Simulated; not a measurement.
**SmO3: from a guess to a relaxed structure**

The task: take a trial cell of SmO3 to zero force and stress.

Method: DFT PBE, scalar-relativistic, plane waves, PAW; 4f electrons in the core of a trivalent norm-conserving potential.

### 1 The starting structure

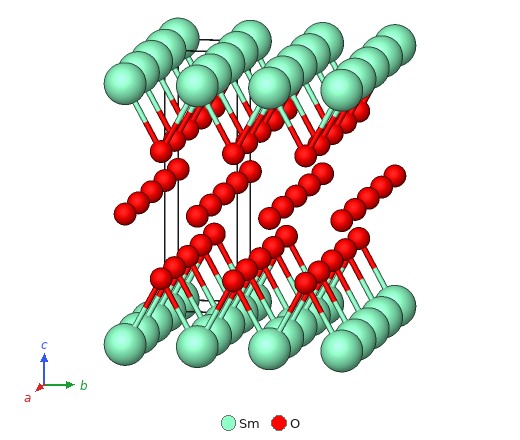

The starting structure, seen slightly off an axis (samarium green, oxygen red). 4×3×1 cells are drawn. Atoms on the faces are drawn again on the opposite ones.

As a file:

```xyz
4
Lattice="2.4446 0.0000 0.0000 0.0000 2.5244 0.0000 0.0000 0.0000 9.0706" Properties=species:S:1:pos:R:3 pbc="T T T"
Sm    0.0000    0.0000    0.0000
O     0.0000    1.2622    2.3225
O     0.0000    0.0000    4.5353
O     0.0000    1.2622    6.7482
```

The cell is invented: species swapped into a database cell of Sn3Pb (Pmmm, No. 47), with O on the Sn sites and Sm on the Pb sites. The dimensions are guesses.

### 2 The guess as it stands, on a coarse mesh

input.yaml

```yaml
crystal:
  lattice:
    - [2.44458504, 0.0, 0.0]
    - [0.0, 2.52444459, 0.0]
    - [0.0, 0.0, 9.07062009]
  atoms:
    - { symbol: Sm, position: [0.0, 0.0, 0.0] }
    - { symbol: O, position: [0.0, 0.5, 0.25604299] }
    - { symbol: O, position: [0.0, 0.0, 0.5] }
    - { symbol: O, position: [0.0, 0.5, 0.74395701] }
basis:
  ecutwfc: 690
kpoints:
  mp_grid: { grid: [8, 6, 2] }
hamiltonian:
  xc: pbe
  pseudopotentials:
    kind: paw
    paw: { Sm: "pseudopotentials/pbe/nc/lanthanide_3plus/Sm.nc.paw" }
scf:
  occupations: { method: gaussian, width: 0.1 }
  lower_state_search: "off"
output:
  forces: true
  stress: true
  eigenvalues: true
```

Command:

```
> dft run input.yaml --threads 1 --pin off --max-ram 2560MiB --backend cpu --events-out ev --progress --plain --runs-dir out
```

Standard output, shortened:

```text
Warning: RAYON_NUM_THREADS=1 ignored (pool sized by the plan → 1); use --threads N
Sm: read from a norm-conserving record beside PAW files; such a site has no one-centre terms, and under a hybrid no exact exchange with its core (scaled_semilocal), whatever hamiltonian.pseudopotentials.frozen_core_exchange says
[...]
Pseudopotentials: kind: paw
Pseudopotential: Sm, nc, valence charge 11, recommended cutoff 680.284656 eV (normal), <dir>
Pseudopotential: O, paw, valence charge 6, recommended cutoff 420 eV (normal), O.paw
Functional definition: PBE
[...]
Crystal: 4 atoms, lattice volume = 55.977 Å³
Basis set: ecut = 690 eV, 2315 PW (Γ), exchange–correlation on 48×48×160 points (8 copies of the dense FFT grid, shifted against one another)
[...]
Entropy (-TS):   -0.032885 eV (-8.221 meV/atom)
Fermi energy:    6.422770 eV
[...]
--- Forces (eV/Å), atoms counted from 1 ---
  atom   1  Sm     0.00000000     0.00000000     0.00000000
  atom   2  O      0.00000000     0.00000000    -1.90929733
  atom   3  O      0.00000000     0.00000000     0.00000000
  atom   4  O      0.00000000     0.00000000     1.90929733
[...]
--- Stress (GPa, compression-positive) ---
       26.472645       0.000000       0.000000
        0.000000      20.042835       0.000000
        0.000000       0.000000     -30.274551
  P = ⅓ Tr σ = 5.4136 GPa (54.136 kbar)
--- Band table (eV; the first three rows and the last of 40) ---
  k-point 0: bands = ["-36.2322", "-15.1710", "-11.5621", "-11.0073", "-10.8700", "-10.2767", "-9.9863", "2.9243", "3.4006", "3.9431", "5.1154", "6.3484", "6.5670", "6.6636", "6.9291", "7.0022", "7.0911", "7.2976", "11.5502"]
[...]
```

Run time: 3 s. Hardware: 1 thread of AMD EPYC 9R45 (Zen 5), shared host; peak memory 0.37 GiB.

Read-out: pressure 5.4 GPa, largest force 1.91 eV/Å, gap on this mesh none (metal). A cheap, loose relaxation comes first.

(Continued in part 2 of 4.)
